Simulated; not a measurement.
## Electronic structure of Al6SiRu3 (slab) in real space

Input file:

```
crystal:
  lattice:
    - [4.408400759, 0.0, 0.0]
    - [-2.2042003795, 4.187377463, 0.0]
    - [0.0, 0.0, 21.7771310464]
  atoms:
    - { symbol: Al, position: [0.8399515956, 0.6799031913, 0.1836789241] }
    - { symbol: Al, position: [0.1600484044, 0.3200968087, 0.1836789241] }
    - { symbol: Ru, position: [0.5, 0.0, 0.1836789241] }
    - { symbol: Al, position: [0.3415792432, 0.6832293821, 0.2848992174] }
    - { symbol: Al, position: [0.6584207568, 0.3167706179, 0.2848992174] }
    - { symbol: Ru, position: [0.0, 0.0, 0.284654888] }
    - { symbol: Al, position: [0.8389338717, 0.677622849, 0.3892675775] }
    - { symbol: Al, position: [0.1610661283, 0.322377151, 0.3892675775] }
    - { symbol: Ru, position: [0.5, 0.0, 0.382775053] }
    - { symbol: Si, position: [1.1722672051, 1.3442895156, 0.504066905] }
basis:
  ecutwfc: 420
kpoints:
  mp_grid: { grid: [7, 7, 1] }
hamiltonian:
  xc: pbe
  pseudopotentials: { kind: paw, paw: { folder: soft_1 } }
  dispersion: d3bj
scf:
  occupations: { method: gaussian, width: 0.1 }
output:
  forces: true
  eigenvalues: true
  write_density: true
  write_potential: true
  elf: true
  volumetric_format: npy
efield:
  axis: 3
  dipole_correction: true
  ramp_width: 0.04
```

Run with:

```sh
dft run input.yaml --threads 1 --pin off --max-ram 3072MiB --backend cpu --events-out ev --progress --plain --runs-dir out
```

A point of a scan over the structure, not its minimum; not relaxed (largest force 1.4 eV/Å); computed without spin polarisation; PAW files of the earlier set (soft_1).

All numbers below come from DFT PBE+D3(BJ), scalar-relativistic, plane waves, PAW.

The density is the valence pseudo-density of a PAW calculation; it isn't the true density close to the nuclei.

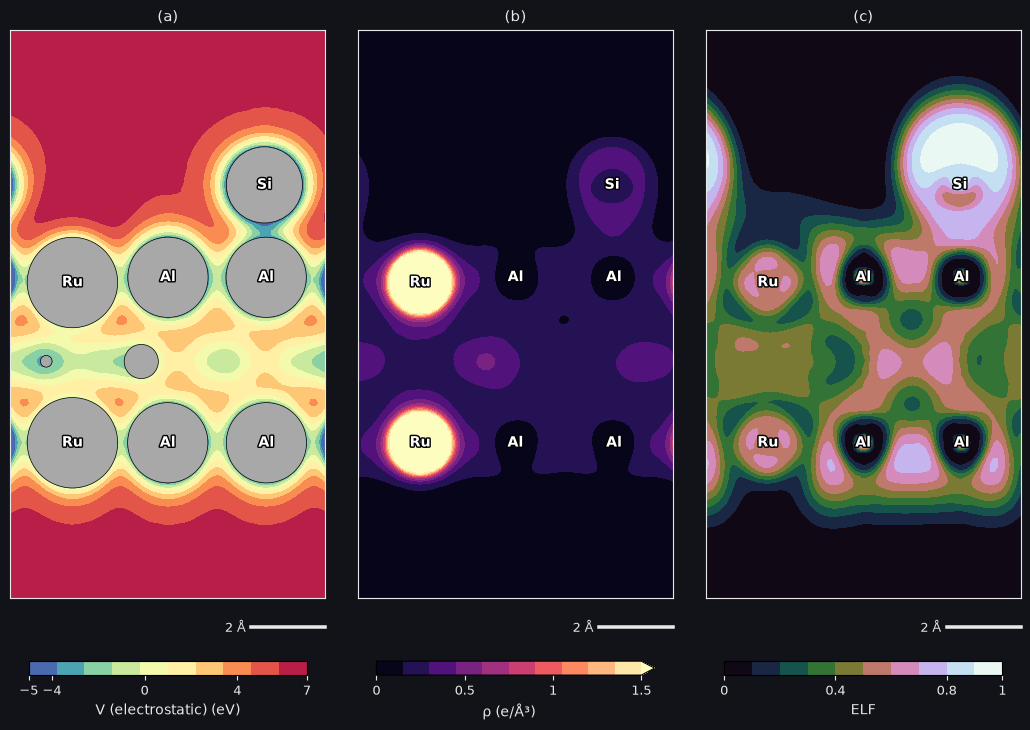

Figure 1. (a) electrostatic potential (local pseudopotential plus Hartree) felt by an electron; (b) valence pseudo-density; (c) electron localisation function on the (110) plane of the calculation cell, a cut from vacuum to vacuum. Grey discs cover the atomic cores in the potential map.

Describe what can be read from this map.

Atoms in the plane: Al, Ru and Si. Al–Si (2.50 Å): the density is about 0.32 e/Å³ at the midpoint; the ELF peaks at about 0.80 in the valence shell of Si, 1.2 Å from its nucleus, and is about 0.80 at the midpoint. Al–Al (2.67 Å): ρ at the midpoint is about 0.24 e/Å³; the ELF peaks at about 0.70 between the atoms. Al–Ru (2.58 Å): the density is about 0.38 e/Å³ at the midpoint; the ELF is about 0.40 at the midpoint. The density dies away to nearly zero in the vacuum. The ELF also peaks beside Si, away from the bonds: lone-pair regions. The features right at Ru lie inside the PAW spheres, where the map follows smoothed inner orbitals and isn't to be read closely.

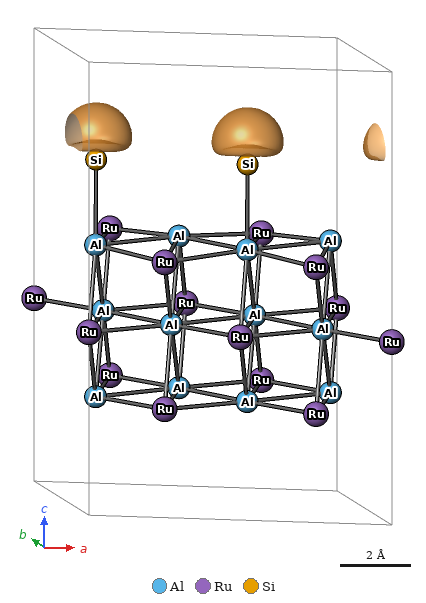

Figure 2. Isosurface of the ELF at 0.9 (orange), seen slightly off an axis. Only the valence region is drawn (cores and ρ < 0.01 e/Å³ removed). Sticks mark near contacts.

Where are the electrons localised?

At this value the surface marks out one lobe on Si, pointing away from the bonds (lone pairs), counted in one cell of 10 atoms. Counts are for one cell; the picture repeats the cell along the surface. Along the contacts the grid gives the following. Al–Ru (2.51 Å): the ELF is about 0.45 at the midpoint.

Metal or insulator at this level of theory?

It is metallic or semimetallic at this level of theory: no gap opens.

Cost: the PBE+D3(BJ) single point behind this (10 atoms in its input) took 52 s of wall time on one thread of Intel Xeon 6975P-C (Granite Rapids), with a peak memory of 0.73 GiB. The host was shared, and the program was a development build.
